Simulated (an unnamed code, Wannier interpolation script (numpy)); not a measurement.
# Strain and the Hall conductivities of Tl

How sensitive is the Hall response of Tl to the lattice?

Method: LDA, plane waves, spinors with spin–orbit coupling; Wannier interpolation on the unnamed code's states.

## (1) Starting point

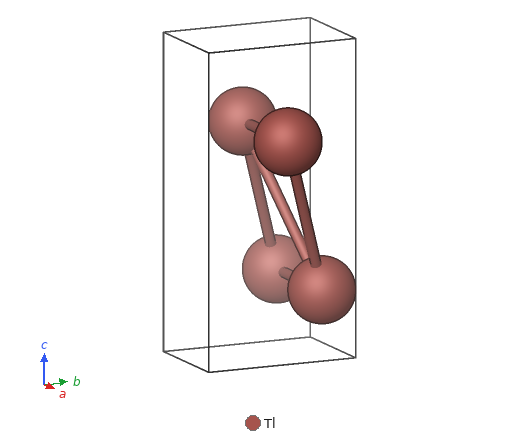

Start, viewed slightly off an axis; thallium brown. 2×1×1 cells are drawn.

Coordinates:

```cif
data_structure
_symmetry_space_group_name_H-M 'P6_3/mmc'
_symmetry_Int_Tables_number 194
_cell_length_a 3.4560
_cell_length_b 3.4560
_cell_length_c 5.5250
_cell_angle_alpha 90.000
_cell_angle_beta 90.000
_cell_angle_gamma 120.000
_cell_volume 57.15
loop_
_atom_site_label
_atom_site_type_symbol
_atom_site_symmetry_multiplicity
_atom_site_Wyckoff_symbol
_atom_site_fract_x
_atom_site_fract_y
_atom_site_fract_z
_atom_site_occupancy
Tl1 Tl 2 c 0.33333 0.66667 0.25000 1
```

The cell is taken from the Crystallography Open Database. 

## (2) Self-consistent run, the unnamed code

A spin Hall current needs spin–orbit coupling here, so the states are spinors from the start. The run fixes the density and the energy scale for the windows of the Wannier step. A path through the zone is solved too, as a test for the model.

File input.yaml:

```yaml
crystal:
  lattice:
    - [3.456, 0.0, 0.0]
    - [-1.728, 2.9929837955, 0.0]
    - [0.0, 0.0, 5.525]
  atoms:
    - { symbol: Tl, position: [0.3333333333, 0.6666666667, 0.25] }
    - { symbol: Tl, position: [0.6666666667, 0.3333333333, 0.75] }
kpoints:
  mp_grid: { grid: [7, 7, 4] }
  band_path:
    path:
      - [0.0, 0.0, 0.0]
      - [0.5, 0.0, 0.0]
      - [0.3333333333, 0.3333333333, 0.0]
      - [0.0, 0.0, 0.0]
      - [0.0, 0.0, 0.5]
      - [0.5, 0.0, 0.5]
    npoints: 15
scf:
  occupations: { method: fermi_dirac, width: 0.05 }
  n_extra_bands: 12
  max_iter: 120
  lower_state_search: "off"
hamiltonian:
  xc: lda
magnetization:
  noncollinear: true
  spin_orbit: true
output:
  write_bands: true
  eigenvalues: true
checkpoint:
  write: ck
```

Launch:

```console
$ dft run input.yaml --threads 4 --pin off --max-ram 9216MiB --backend cpu --events-out ev --progress --plain --runs-dir out
```

Numbers of over 12 decimals in the logs are rounded to 6 here.

The program printed:

```text
scf.n_extra_bands = 12 over 26 filled bands (N_el = 26.0): the run solves 38 bands
Engine: dft, aarch64-unknown-linux-gnu
Pseudopotentials: kind: paw_fr
Pseudopotential: Tl, paw_fr, valence charge 13, recommended cutoff 420 eV (normal), Tl.paw#standard-fr
Functional definition: SPW92
  exchange = slater_x
  correlation = pw_c
[...]
k-point 0: bands = [... 22 lower, 4.9154, 4.9154, 7.0527, 7.0527, 16.9212, 16.9212, 18.1131, 18.1131, ... 8 higher]
  k-point 1: bands = [... 22 lower, 3.1958, 3.1958, 9.4224, 9.4224, 16.7991, 16.7991, 17.1825, 17.1825, ... 8 higher]
  k-point 2: bands = [... 22 lower, 1.4029, 1.4029, 13.1048, 13.1048, 13.1048, 13.1048, 17.9184, 17.9184, ... 8 higher]
  k-point 23: bands = [... 22 lower, 5.5284, 5.5284, 8.8249, 8.8249, 9.0620, 9.0620, 10.7390, 10.7390, ... 8 higher]
[key lines of the parts left out:]
SCF converged after 7 iterations
Magnetization: |M| = 0.0000 μB,  M = (+0.0000, +0.0000, +0.0000) μB
Free energy (F): -22361.404278 eV
Fermi energy:    9.862648 eV
```

Elapsed: 7.5 s, on 4 threads of Arm Neoverse V1, shared host; peak memory 0.47 GiB; 27 s of CPU time.

This step gave:

| Item | Value |
| --- | --- |
| Fermi energy | 9.863 eV |

The run, held to time reversal, converged; its Fermi energy lies at 9.86 eV on this program's zero.

## (3) Overlaps and projections

The dense sums are done on a tight-binding model made from this coarse mesh. The frozen window covers the Fermi energy, where the model has to be best; the outer window reaches high to give the trial orbitals states to project on.

Trial orbitals: Tl 6s, Tl 6p and Tl 5d (36 spinor functions). The windows are counted from the Fermi energy of the run before: outer to 16.3 eV above it, frozen to 3.0 eV.

input.yaml, the sections that differ from step 2:

```yaml
kpoints:
  mp_grid: { grid: [7, 7, 4] }
checkpoint:
  read: ck
output:
  wannier:
    kmesh: [5, 5, 3]
    projections:
      - { species: Tl, l: s, shell: 6 }
      - { species: Tl, l: p, shell: 6 }
      - { species: Tl, l: d, shell: 5 }
    seedname: w
    disentanglement: { window: [-3.66, 26.14], frozen_window: [-3.66, 12.86] }
# crystal, scf, hamiltonian, magnetization: as in step 2
```

The program printed:

```text
[...]
Crystal: 2 atoms, lattice volume = 57.149 Å³
Basis set: ecut = 420 eV, 1105 PW (Γ)
Bands: 38, of which v1, the nominal top of the filled ones, is band 26 counted from 1 (25 counted from 0)
Symmetry: 24 space group operations + 24 with time reversal
[...]
k-points: 24 of 196
Projection manifold: j_resolved (fully-relativistic pseudo-atomic orbitals)
[...]
k-point 0: bands = [... 22 lower, 4.9155, 4.9155, 7.0527, 7.0527, 16.9212, 16.9212, 18.1131, 18.1131, ... 8 higher]
  k-point 1: bands = [... 22 lower, 3.1958, 3.1958, 9.4224, 9.4224, 16.7991, 16.7991, 17.1825, 17.1825, ... 8 higher]
  k-point 2: bands = [... 22 lower, 1.4029, 1.4029, 13.1048, 13.1048, 13.1048, 13.1048, 17.9184, 17.9184, ... 8 higher]
  k-point 23: bands = [... 22 lower, 5.5284, 5.5284, 8.8249, 8.8249, 9.0620, 9.0620, 10.7390, 10.7390, ... 8 higher]
[key lines of the parts left out:]
SCF converged after 3 iterations
Magnetization: |M| = 0.0000 μB,  M = (+0.0000, +0.0000, +0.0000) μB
Free energy (F): -22361.404278 eV
Fermi energy:    9.862668 eV
```

Wall time 9.3 s (4 threads); peak memory 0.54 GiB.

The run wrote the overlaps, projections and energies for the next step.

## (4) Sums over the zone

Now the model is summed over the zone. Several meshes show the convergence; the finer ones use the symmetry of the state to skip equivalent points.

A script picks the subspace from the projections, lowers the spread by a short descent, and takes spin and orbital operators from the orthonormalised projections. Pairs of states closer than 0.02 eV are damped in the spin and orbital sums (the key broadening serves the optics alone). Meshes are rounded to multiples of the Wannier mesh, and the results are averaged over the point group, which imposes its zeros and equalities. The tops of the windows are set anew from the energies on the Wannier mesh. 

File berry.in:

```
seed = w
model = projections
fermi_energy = 9.86265
temperature = 100
threads = 4
electrons = 26
meshes = 25 25 15  55 55 33  80 80 48
reduce_mesh = true
outer_window = -3.66 25.58
frozen_window = -3.66 12.86
subspace_iterations = 15
spread_steps = 150
start = atomic
broadening = 0.2
bands_file = bands.tsv
path = 0 0 0  0.5 0 0  0.33333333 0.33333333 0  0 0 0  0 0 0.5  0.5 0 0.5
check_window = 1.5
```

Launch:

```console
$ python berry.py berry.in
```

The program printed:

```text
Wannier interpolation of Berry-phase quantities

 bands 56, functions 36, k-points 75 (5 5 3), neighbours 8
 states in the outer window: 40 to 54; frozen: 26 to 32
 subspace: Omega_I = 35.4629 A^2 after 15 iterations; least singular value of the projections 3.14e-01; spread descent 150 steps; share on the trial orbitals 0.9976
 total spread 44.6289 A^2
   n      centre (A)                     spread (A^2)
   1    0.2882    2.5044    1.0617     1.5122
   2   -0.3089    2.5018    1.6846     1.4911
   3    2.1448    0.4998    3.9217     1.5309
   4    2.1139    0.4762    3.9213     1.5409
   5    0.1057    2.3539    1.8612     1.4212
   6   -0.1035    2.3472    0.8992     1.4115
[...]
sums are averaged over 48 operations of the point group (24 with time reversal)
 Fermi level of the model for 26 electrons at 100 K: 9.8469 eV (-16 meV from the typed one)

 bands on the path within 1.5 eV of the Fermi level: miss against the run's own, r.m.s. 94.4 meV, largest 217 meV (317 levels)
 model ready after 23 s

 anomalous Hall conductivity at the Fermi level (S/cm)
   mesh            T = 0: yz          zx          xy    |  T: yz          zx          xy       seconds   points summed
   25   25   15          0.0         0.0         0.0  |         0.0         0.0         0.0       7.3      9375
   55   55   33          0.0         0.0         0.0  |         0.0         0.0         0.0       5.6      7200
   80   80   48          0.0         0.0         0.0  |         0.0         0.0         0.0      15.3     20250
 mesh 25 25 15: spin Hall z:xy x:yz y:zx    -543.0    -723.0    -845.8; orbital    1100.2    1173.4    1071.8; Nernst   0.000   0.000   0.000
 mesh 55 55 33: spin Hall z:xy x:yz y:zx    -525.3    -699.9    -779.7; orbital    1109.4    1160.7    1066.4; Nernst   0.000   0.000   0.000
 mesh 80 80 48: spin Hall z:xy x:yz y:zx    -531.1    -685.0    -802.2; orbital    1108.0    1161.0    1064.6; Nernst   0.000   0.000   0.000
 largest part removed by the averaging on the shifted mesh 25 25 15 (noise of model and mesh): ahc 4, shc 61, ohc 17

 at the Fermi level, T = 100 K: states below 26.000, density of states 0.760 /eV a cell
[...]
plasma energies xx yy zz (eV):    6.806    6.806    8.235
[...]
spin Hall conductivity ((hbar/e) S/cm); rows current, columns field
   x         0.0        0.0        0.0
             0.0        0.0     -685.0
             0.0      802.2        0.0
   y         0.0        0.0      685.0
             0.0        0.0        0.0
          -802.2        0.0        0.0
   z         0.0     -531.1        0.0
           531.1        0.0        0.0
             0.0        0.0        0.0
 orbital (atom-centred) Hall conductivity ((hbar/e) S/cm); rows current, columns field
   x         0.0        0.0        0.0
             0.0        0.0     1161.0
             0.0    -1064.6        0.0
   y         0.0        0.0    -1161.0
             0.0        0.0        0.0
          1064.6        0.0        0.0
   z         0.0     1108.0        0.0
         -1108.0        0.0        0.0
             0.0        0.0        0.0
[...]
done after 51 s
```

Elapsed: 51 s, on 4 threads; peak memory 0.42 GiB.

The model misses the run's bands near the Fermi energy by more than 50 meV r.m.s. or 400 meV, so its sums are not taken as properties.

Numbers from this step:

```
least singular value of the projections            : 0.3141
miss along the path near the Fermi energy, r.m.s.  : 0.09436 eV
miss along the path near the Fermi energy, largest : 0.2168 eV
```

## (5) Self-consistent run, the unnamed code

The cell is changed (volume strain -0.030, counted from the unstrained cell), and the chain is run anew.

The cell differs from the one that the last finished run ended in (a 3.456 → 3.421 Å, b 3.456 → 3.421 Å, c 5.525 → 5.469 Å).

input.yaml, the sections that differ from step 3:

```yaml
crystal:
  lattice:
    - [3.42108852, 0.0, 0.0]
    - [-1.71054426, 2.96274957, 0.0]
    - [0.0, 0.0, 5.4691881]
  atoms:
    - { symbol: Tl, position: [0.3333333333, 0.6666666667, 0.25] }
    - { symbol: Tl, position: [0.6666666667, 0.3333333333, 0.75] }
kpoints:
  mp_grid: { grid: [7, 7, 4] }
  band_path:
    path:
      - [0.0, 0.0, 0.0]
      - [0.4999999998, 3.0e-10, 0.0]
      - [0.3333333332, 0.3333333337, 0.0]
      - [0.0, 0.0, 0.0]
      - [0.0, 0.0, 0.5]
      - [0.4999999998, 3.0e-10, 0.5]
    npoints: 15
output:
  write_bands: true
  eigenvalues: true
checkpoint:
  write: ck
# scf, hamiltonian, magnetization: as in step 3
```

Launch:

```console
$ dft run input.yaml --threads 4 --pin off --max-ram 9216MiB --backend cpu --events-out ev --progress --plain --runs-dir out
```

The program printed:

```text
[...]
Crystal: 2 atoms, lattice volume = 55.435 Å³
Basis set: ecut = 420 eV, 1087 PW (Γ)
Bands: 38, of which v1, the nominal top of the filled ones, is band 26 counted from 1 (25 counted from 0)
Symmetry: 24 space group operations + 24 with time reversal
[...]
k-points: 24 of 196
Projection manifold: j_resolved (fully-relativistic pseudo-atomic orbitals)
[...]
k-point 0: bands = [... 22 lower, 5.3783, 5.3783, 7.3682, 7.3682, 17.5572, 17.5572, 18.8222, 18.8222, ... 8 higher]
  k-point 1: bands = [... 22 lower, 3.5446, 3.5446, 9.8659, 9.8659, 17.4557, 17.4557, 17.8246, 17.8246, ... 8 higher]
  k-point 2: bands = [... 22 lower, 1.6855, 1.6855, 13.6547, 13.6547, 13.6547, 13.6547, 18.5785, 18.5785, ... 8 higher]
  k-point 23: bands = [... 22 lower, 5.9924, 5.9924, 9.2325, 9.2325, 9.4722, 9.4722, 11.1795, 11.1795, ... 8 higher]
[key lines of the parts left out:]
SCF converged after 7 iterations
Magnetization: |M| = 0.0000 μB,  M = (+0.0000, +0.0000, +0.0000) μB
Free energy (F): -22361.423146 eV
Fermi energy:    10.321290 eV
```

Wall time 6.5 s (4 threads); peak memory 0.47 GiB.

Read from the output:

```
Fermi energy : 10.32 eV
```

The run, held to time reversal, converged; its Fermi energy lies at 10.32 eV on this program's zero.

## (6) Wannier functions

The Wannier step is made anew for this run.

Trial orbitals: Tl 6s, Tl 6p and Tl 5d (36 spinor functions). The windows are counted from the Fermi energy of the run before: outer to 16.5 eV above it, frozen to 3.0 eV.

input.yaml, the sections that differ from step 5:

```yaml
kpoints:
  mp_grid: { grid: [7, 7, 4] }
checkpoint:
  read: ck
output:
  wannier:
    kmesh: [5, 5, 3]
    projections:
      - { species: Tl, l: s, shell: 6 }
      - { species: Tl, l: p, shell: 6 }
      - { species: Tl, l: d, shell: 5 }
    seedname: w
    disentanglement: { window: [-3.26, 26.82], frozen_window: [-3.26, 13.32] }
# crystal, scf, hamiltonian, magnetization: as in step 5
```

The program printed:

```text
[...]
Crystal: 2 atoms, lattice volume = 55.435 Å³
Basis set: ecut = 420 eV, 1087 PW (Γ)
Bands: 38, of which v1, the nominal top of the filled ones, is band 26 counted from 1 (25 counted from 0)
Symmetry: 24 space group operations + 24 with time reversal
[...]
k-points: 24 of 196
Projection manifold: j_resolved (fully-relativistic pseudo-atomic orbitals)
[...]
k-point 0: bands = [... 22 lower, 5.3783, 5.3783, 7.3682, 7.3682, 17.5572, 17.5572, 18.8222, 18.8222, ... 8 higher]
  k-point 1: bands = [... 22 lower, 3.5446, 3.5446, 9.8659, 9.8659, 17.4557, 17.4557, 17.8246, 17.8246, ... 8 higher]
  k-point 2: bands = [... 22 lower, 1.6855, 1.6855, 13.6547, 13.6547, 13.6547, 13.6547, 18.5785, 18.5785, ... 8 higher]
  k-point 23: bands = [... 22 lower, 5.9925, 5.9925, 9.2325, 9.2325, 9.4722, 9.4722, 11.1795, 11.1795, ... 8 higher]
[key lines of the parts left out:]
SCF converged after 3 iterations
Magnetization: |M| = 0.0000 μB,  M = (+0.0000, +0.0000, +0.0000) μB
Free energy (F): -22361.423146 eV
Fermi energy:    10.321298 eV
```

Wall time 8.9 s (4 threads); peak memory 0.54 GiB.

The run wrote the overlaps, projections and energies for the next step.

## (7) Sums over the zone

The script again builds its own model from the overlaps and sums it.

File berry.in:

```
seed = w
model = projections
fermi_energy = 10.32129
temperature = 100
threads = 4
electrons = 26
meshes = 25 25 15  55 55 33  80 80 48
reduce_mesh = true
outer_window = -3.26 26.24
frozen_window = -3.26 13.32
subspace_iterations = 15
spread_steps = 150
start = atomic
broadening = 0.1
bands_file = bands.tsv
path = 0 0 0  0.5 3e-10 0  0.33333333 0.33333333 0  0 0 0  0 0 0.5  0.5 3e-10 0.5
check_window = 1.5
```

Launch:

```console
$ python berry.py berry.in
```

The program printed:

```text
Wannier interpolation of Berry-phase quantities

 bands 56, functions 36, k-points 75 (5 5 3), neighbours 8
 states in the outer window: 40 to 54; frozen: 26 to 32
 subspace: Omega_I = 35.1843 A^2 after 15 iterations; least singular value of the projections 3.00e-01; spread descent 150 steps; share on the trial orbitals 0.9976
 total spread 44.3640 A^2
   n      centre (A)                     spread (A^2)
   1   -0.4192    2.4732    1.1551     1.5063
   2    0.3432    2.4755    1.1136     1.5058
   3    1.3711    0.4885    4.3653     1.4775
   4    2.1060    0.4972    4.3302     1.5028
   5   -0.0515    2.2876    1.8996     1.4675
   6    0.0896    2.3048    1.9038     1.4154
[...]
sums are averaged over 48 operations of the point group (24 with time reversal)
 Fermi level of the model for 26 electrons at 100 K: 10.2968 eV (-24 meV from the typed one)

 bands on the path within 1.5 eV of the Fermi level: miss against the run's own, r.m.s. 94.6 meV, largest 221 meV (310 levels)
 model ready after 22 s

 anomalous Hall conductivity at the Fermi level (S/cm)
   mesh            T = 0: yz          zx          xy    |  T: yz          zx          xy       seconds   points summed
   25   25   15          0.0         0.0         0.0  |         0.0         0.0         0.0       7.8      9375
   55   55   33          0.0         0.0         0.0  |         0.0         0.0         0.0       5.6      7200
   80   80   48          0.0         0.0         0.0  |         0.0         0.0         0.0      15.3     20250
 mesh 25 25 15: spin Hall z:xy x:yz y:zx    -554.9    -736.8    -781.9; orbital    1178.2    1216.5    1105.1; Nernst   0.000   0.000   0.000
 mesh 55 55 33: spin Hall z:xy x:yz y:zx    -542.6    -740.0    -769.7; orbital    1179.2    1210.0    1093.1; Nernst   0.000   0.000   0.000
 mesh 80 80 48: spin Hall z:xy x:yz y:zx    -542.1    -755.4    -770.9; orbital    1179.4    1210.0    1093.3; Nernst   0.000   0.000   0.000
 largest part removed by the averaging on the shifted mesh 25 25 15 (noise of model and mesh): ahc 1, shc 8, ohc 20

 at the Fermi level, T = 100 K: states below 26.000, density of states 0.735 /eV a cell
[...]
plasma energies xx yy zz (eV):    6.978    6.978    8.397
[...]
spin Hall conductivity ((hbar/e) S/cm); rows current, columns field
   x         0.0        0.0        0.0
             0.0        0.0     -755.4
             0.0      770.9        0.0
   y         0.0        0.0      755.4
             0.0        0.0        0.0
          -770.9        0.0        0.0
   z         0.0     -542.1        0.0
           542.1        0.0        0.0
             0.0        0.0        0.0
 orbital (atom-centred) Hall conductivity ((hbar/e) S/cm); rows current, columns field
   x         0.0        0.0        0.0
             0.0        0.0     1210.0
             0.0    -1093.3        0.0
   y         0.0        0.0    -1210.0
             0.0        0.0        0.0
          1093.3        0.0        0.0
   z         0.0     1179.4        0.0
         -1179.4        0.0        0.0
             0.0        0.0        0.0
[...]
done after 51 s
```

The job ended after 51 s (4 threads; peak memory 0.4 GiB; 2.4 min of CPU time).

The model misses the run's bands near the Fermi energy by more than 50 meV r.m.s. or 400 meV, so its sums are not taken as properties.

Read from the output:

| Quantity | Value |
| --- | --- |
| least singular value of the projections | 0.2999 |
| miss along the path near the Fermi energy, r.m.s. | 0.09460 eV |
| miss along the path near the Fermi energy, largest | 0.2212 eV |

## (8) SCF on spinors, the unnamed code

The cell is changed (volume strain +0.030, counted from the unstrained cell), and the chain is run anew.

The cell differs from the one that the last finished run ended in (a 3.421 → 3.490 Å, b 3.421 → 3.490 Å, c 5.469 → 5.580 Å).

input.yaml, the sections that differ from step 6:

```yaml
crystal:
  lattice:
    - [3.49022005, 0.0, 0.0]
    - [-1.74511002, 3.02261923, 0.0]
    - [0.0, 0.0, 5.57970653]
  atoms:
    - { symbol: Tl, position: [0.3333333333, 0.6666666667, 0.25] }
    - { symbol: Tl, position: [0.6666666667, 0.3333333333, 0.75] }
kpoints:
  mp_grid: { grid: [7, 7, 4] }
  band_path:
    path:
      - [0.0, 0.0, 0.0]
      - [0.5000000001, 9.0e-10, 0.0]
      - [0.3333333334, 0.3333333342, 0.0]
      - [0.0, 0.0, 0.0]
      - [0.0, 0.0, 0.5]
      - [0.5000000001, 9.0e-10, 0.5]
    npoints: 15
output:
  write_bands: true
  eigenvalues: true
checkpoint:
  write: ck
# scf, hamiltonian, magnetization: as in step 6
```

Launch:

```console
$ dft run input.yaml --threads 4 --pin off --max-ram 9216MiB --backend cpu --events-out ev --progress --plain --runs-dir out
```

The program printed:

```text
[...]
Crystal: 2 atoms, lattice volume = 58.864 Å³
Basis set: ecut = 420 eV, 1117 PW (Γ)
Bands: 38, of which v1, the nominal top of the filled ones, is band 26 counted from 1 (25 counted from 0)
Symmetry: 24 space group operations + 24 with time reversal
[...]
k-points: 24 of 196
Projection manifold: j_resolved (fully-relativistic pseudo-atomic orbitals)
[...]
k-point 0: bands = [... 22 lower, 4.4816, 4.4816, 6.7561, 6.7561, 16.3214, 16.3214, 17.4448, 17.4448, ... 8 higher]
  k-point 1: bands = [... 22 lower, 2.8668, 2.8668, 9.0078, 9.0078, 16.1790, 16.1790, 16.5766, 16.5766, ... 8 higher]
  k-point 2: bands = [... 22 lower, 1.1374, 1.1374, 12.5874, 12.5874, 12.5874, 12.5874, 17.2944, 17.2944, ... 8 higher]
  k-point 23: bands = [... 22 lower, 5.0905, 5.0905, 8.4444, 8.4444, 8.6789, 8.6789, 10.3261, 10.3261, ... 8 higher]
[key lines of the parts left out:]
SCF converged after 7 iterations
Magnetization: |M| = 0.0000 μB,  M = (+0.0000, +0.0000, +0.0000) μB
Free energy (F): -22361.375306 eV
Fermi energy:    9.433305 eV
```

Wall time 7.2 s (4 threads); peak memory 0.48 GiB.

Numbers from this step:

* Fermi energy: 9.433 eV

The run, held to time reversal, converged; its Fermi energy lies at 9.43 eV on this program's zero.

[end of part 1 of 2]

[Logs and program files are shortened in this print: banners, set-up blocks, solver, clock and traceback lines can be left out without a mark of their own.]

[Logs are printed without paths, hosts, clocks, repeated set-up lines and the standing remarks that a program may print on its own settings, such as how far it seeks lower states.]

[Hosts, paths, dates, database ids (printed as entryN), source tags and the programs' standing remarks are cut or masked in the printed files.]

[Where a cell is said to come from a database of computed structures, the database is the Materials Project.]

[Lattice constants of own cells that a recipe calls measured were typed without a cited source.]
